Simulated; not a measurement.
**C₂H₃F₂NSi: Born-Oppenheimer dynamics**

Aim: follow C₂H₃F₂NSi for 20 steps at constant energy (1500 K) and see how far bonds stretch and how energy moves between motion and potential.

Computed with an electronic-structure code, Gaussian basis. Level: BLYP/def2-SVP with D4 dispersion.

**1. The geometry**

The structure was relaxed beforehand with PBE0-D4 in a triple-zeta def2 set.

SMILES `N=C1C(F)[SiH]1F`, 9 atoms, charge 0, spin multiplicity 1.

Atoms are counted from 1 here; the program's logs count them from 0.

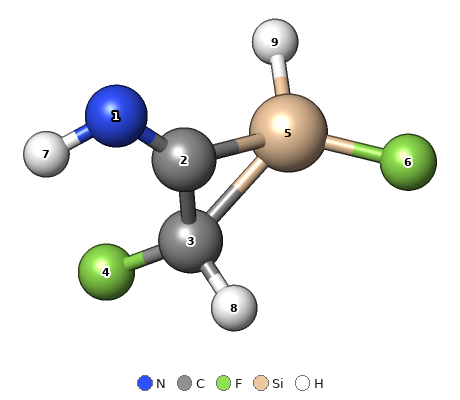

The geometry (nitrogen blue, carbon grey, fluorine green, silicon light orange, hydrogen white); atoms are numbered from 1 in the order of the file.

Coordinates:

```mol
C2H3F2NSi
  3D, bonds by distance, orders not assigned

  9  9  0  0  0  0  0  0  0  0999 V2000
   -1.7637   -0.5051    0.7883 N   0  0
   -0.5596   -0.2493    0.5264 C   0  0
    0.4831   -0.6235   -0.4805 C   0  0
    0.1767   -1.1953   -1.6777 F   0  0
    0.5992    1.1390    0.1595 Si  0  0
    1.9119    1.5612    0.9491 F   0  0
   -2.0959   -1.3069    0.2420 H   0  0
    1.2873   -1.1737    0.0295 H   0  0
    0.0494    2.3073   -0.5538 H   0  0
  1  2  8  0
  2  3  8  0
  3  4  8  0
  3  5  8  0
  5  6  8  0
  1  7  8  0
  3  8  8  0
  5  9  8  0
  2  5  8  0
M  END
```

**2. Dynamics**

Input file in.yaml:

```yaml
crystal:
  periodic: [false, false, false]
  atoms:
    - {symbol: N, position_ang: [-1.763690, -0.505119, 0.788251]}
    - {symbol: C, position_ang: [-0.559592, -0.249310, 0.526447]}
    - {symbol: C, position_ang: [0.483129, -0.623515, -0.480501]}
    - {symbol: F, position_ang: [0.176652, -1.195309, -1.677722]}
    - {symbol: Si, position_ang: [0.599190, 1.139019, 0.159533]}
    - {symbol: F, position_ang: [1.911889, 1.561210, 0.949136]}
    - {symbol: H, position_ang: [-2.095874, -1.306867, 0.241985]}
    - {symbol: H, position_ang: [1.287345, -1.173730, 0.029520]}
    - {symbol: H, position_ang: [0.049351, 2.307319, -0.553849]}
basis:
  gaussian: {orbitals: def2-SVP}
hamiltonian: {xc: {name: BLYP}, dispersion: d4}
md: {timestep: 1 fs, n_steps: 20, ensemble: nve, temperature: 1500, initial_velocities: maxwell_boltzmann, seed: 908}
```

The run is started by

```
> dft run in.yaml --threads 4 --pin off --events-out ev --progress --plain --max-ram 10444MiB
```

What it wrote, shortened:

```text
Functional definition: BLYP
  name "BLYP"
  cite "Becke, Phys. Rev. A 38, 3098 (1988) doi:10.1103/PhysRevA.38.3098"
  cite "Lee, Yang & Parr, Phys. Rev. B 37, 785 (1988) doi:10.1103/PhysRevB.37.785"
[...]
1154 factors; their error is unknown
[...]
mean field -16911.59753932 eV, -621.4897464773 hartree, gradient 3.2e-5 eV, S^2 0.000000; 0 other end points of the search recorded, 0 dependent functions left out
[...]
reference -16911.59784132 eV, -621.4897575759 hartree; 27, 27 occupied and 76, 76 virtual orbitals, 1154 factors
md step     0: t =     0.00 fs  T =  1500.0 K  F+E_penalty+E_count = -16912.02977961 eV  E_kin = 1.357230 eV  conserved = -16910.67254962 eV  (30 SCF iters)
[...]
md step     5: t =     5.00 fs  T =  1119.9 K  F+E_penalty+E_count = -16911.67912270 eV  E_kin = 1.013315 eV  conserved = -16910.66580797 eV  (32 SCF iters, 5 dispersion substeps)
[...]
md step    10: t =    10.00 fs  T =   802.2 K  F+E_penalty+E_count = -16911.39327706 eV  E_kin = 0.725857 eV  conserved = -16910.66742000 eV  (32 SCF iters, 5 dispersion substeps)
[...]
md step    15: t =    15.00 fs  T =   685.4 K  F+E_penalty+E_count = -16911.28880887 eV  E_kin = 0.620123 eV  conserved = -16910.66868600 eV  (31 SCF iters, 5 dispersion substeps)
[...]
md step    19: t =    19.00 fs  T =   496.6 K  F+E_penalty+E_count = -16911.10871443 eV  E_kin = 0.449366 eV  conserved = -16910.65934865 eV  (33 SCF iters, 5 dispersion substeps)
[...]
md step    20: t =    20.00 fs  T =   608.6 K  F+E_penalty+E_count = -16911.21552035 eV  E_kin = 0.550699 eV  conserved = -16910.66482141 eV  (33 SCF iters, 5 dispersion substeps)
Total energy: -16911.21581980 eV, -621.4757185438 hartree
Atom 0 at    -1.725031    -0.270620     0.820883 Å, force    -1.536597    -1.005477     0.254254 eV/Å
Atom 1 at    -0.487034    -0.367640     0.588990 Å, force     1.976779     0.279202    -1.163285 eV/Å
Atom 2 at     0.672047    -0.748036    -0.624912 Å, force    -1.713518     0.969609     2.641706 eV/Å
Atom 3 at     0.146314    -1.273236    -1.790043 Å, force     1.055956     0.036828     0.607033 eV/Å
Atom 4 at     0.500241     1.136916     0.210348 Å, force     2.017962    -0.840076    -0.266346 eV/Å
Atom 5 at     1.899900     1.617041     1.012821 Å, force    -0.962339    -0.093899    -0.652185 eV/Å
Atom 6 at    -2.345837    -1.033645     0.441702 Å, force     0.450089     0.176946    -0.153711 eV/Å
Atom 7 at     1.592377    -1.214237    -0.058349 Å, force    -1.247595     0.078343    -1.344690 eV/Å
Atom 8 at    -0.103887     2.184835    -0.642796 Å, force    -0.040737     0.398524     0.077225 eV/Å
Dipole moment:    -0.062024    -0.025349    -0.097137 e Å
```

Wall time 11 s (4 threads of Intel Xeon 6975P-C, shared host).

**3. The trajectory**

Step by step, with energies from the first frame:

| time (fs) | T (K) | potential (meV) | conserved (meV) | C2–C3 (Å) |
| --- | --- | --- | --- | --- |
| 0.0 | 1500 | 0.0 | 0.00 | 1.497 |
| 1.0 | 1418 | 82.7 | 8.32 | 1.508 |
| 2.0 | 1320 | 178.1 | 14.85 | 1.518 |
| 3.0 | 1290 | 198.7 | 8.23 | 1.529 |
| 4.0 | 1249 | 230.6 | 3.23 | 1.540 |
| 5.0 | 1120 | 350.7 | 6.74 | 1.553 |
| 6.0 | 943 | 516.4 | 12.32 | 1.567 |
| 7.0 | 804 | 645.3 | 15.32 | 1.583 |
| 8.0 | 753 | 690.8 | 14.52 | 1.601 |
| 9.0 | 775 | 665.8 | 10.17 | 1.620 |
| 10.0 | 802 | 636.5 | 5.13 | 1.640 |
| 11.0 | 764 | 671.9 | 6.09 | 1.660 |
| 12.0 | 686 | 749.9 | 13.49 | 1.680 |
| 13.0 | 665 | 769.0 | 13.51 | 1.697 |
| 14.0 | 700 | 729.9 | 5.66 | 1.712 |
| 15.0 | 685 | 741.0 | 3.86 | 1.724 |
| 16.0 | 588 | 834.2 | 8.99 | 1.731 |
| 17.0 | 478 | 939.1 | 14.26 | 1.735 |
| 18.0 | 438 | 976.4 | 15.89 | 1.735 |
| 19.0 | 497 | 921.1 | 13.20 | 1.730 |
| 20.0 | 609 | 814.3 | 7.73 | 1.721 |

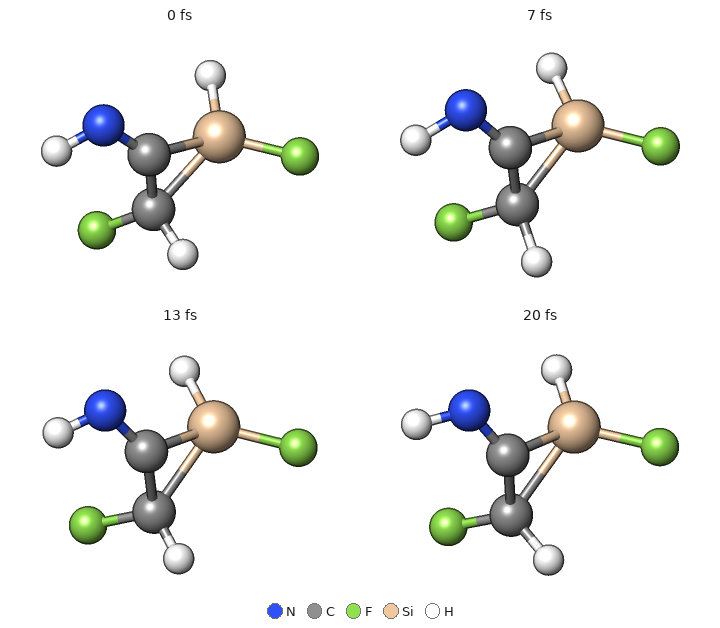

Four frames; sticks are those of the first frame.

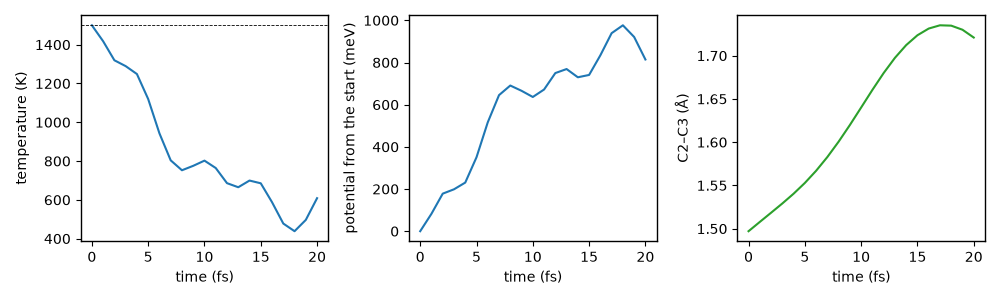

Temperature (the set value dashed), potential energy and the bond that swings most.

Positions (Å) and forces (eV/Å) at 20.0 fs:

```xyz
9

N    -1.725   -0.271    0.821   -1.537   -1.005    0.254
C    -0.487   -0.368    0.589    1.977    0.279   -1.163
C     0.672   -0.748   -0.625   -1.714    0.970    2.642
F     0.146   -1.273   -1.790    1.056    0.037    0.607
Si    0.500    1.137    0.210    2.018   -0.840   -0.266
F     1.900    1.617    1.013   -0.962   -0.094   -0.652
H    -2.346   -1.034    0.442    0.450    0.177   -0.154
H     1.592   -1.214   -0.058   -1.248    0.078   -1.345
H    -0.104    2.185   -0.643   -0.041    0.399    0.077
```

**4. Results**

| quantity | value |
| --- | --- |
| length | 20 steps of 1.0 fs |
| temperature, first and last frame | 1500, 609 K |
| temperature, second half | mean 628 K, from 438 to 802 K |
| swing of the potential | 976 meV |
| largest change of the conserved energy | 15.89 meV |
| range of C2–C3 | 1.497 to 1.735 Å |

What this shows: From 1500 K at the start the temperature swings between 438 and 1500 K: with 9 atoms it has no steady value yet; starting near a minimum, about half of the kinetic energy flows into the potential. The conserved energy moves by 15.89 meV, 1.6 % of the potential's swing, so the step is short enough for this stretch. C2–C3 swings most, by 0.24 Å; no bond breaks. A run of 20 fs gives no averages.
